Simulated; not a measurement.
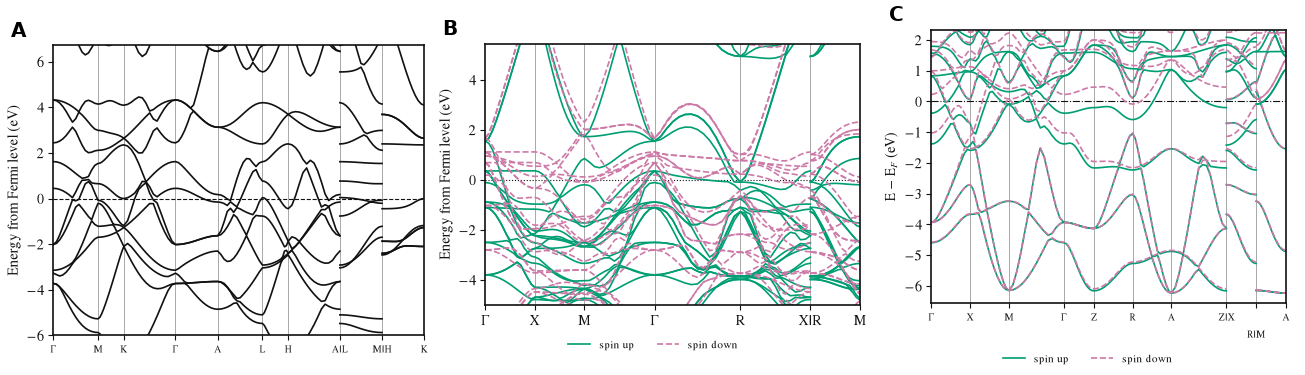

Three computed band structures (energies from the Fermi level, put mid-gap where there is a gap).

Match each plot to its system.
1. FePt$_{3}$, space group Pm-3m (No. 221), 4 atoms in the cell; PBE, the program
2. BeZnSe$_{2}$, space group P6/mmm, 4 atoms in the cell; PBE, the program
3. ScGeSe, space group P4/mmm, 3 atoms in the cell; PBE, the program

Answer. A is 2 (BeZnSe$_{2}$: metal, path Γ–M–K–Γ–A–L–H–A|L–M|H–K); B is 1 (FePt$_{3}$: metal, path Γ–X–M–Γ–R–X|R–M); C is 3 (ScGeSe: metal, path Γ–X–M–Γ–Z–R–A–Z|X–R|M–A).

Timing: 3 timed runs behind this (inputs of 3 to 4 atoms) took 39 s to 1.7 min of wall time each, on one thread of various Intel Xeon processors. Of these: PBE single point, 68 s. The hosts were shared, and the program was a development build.
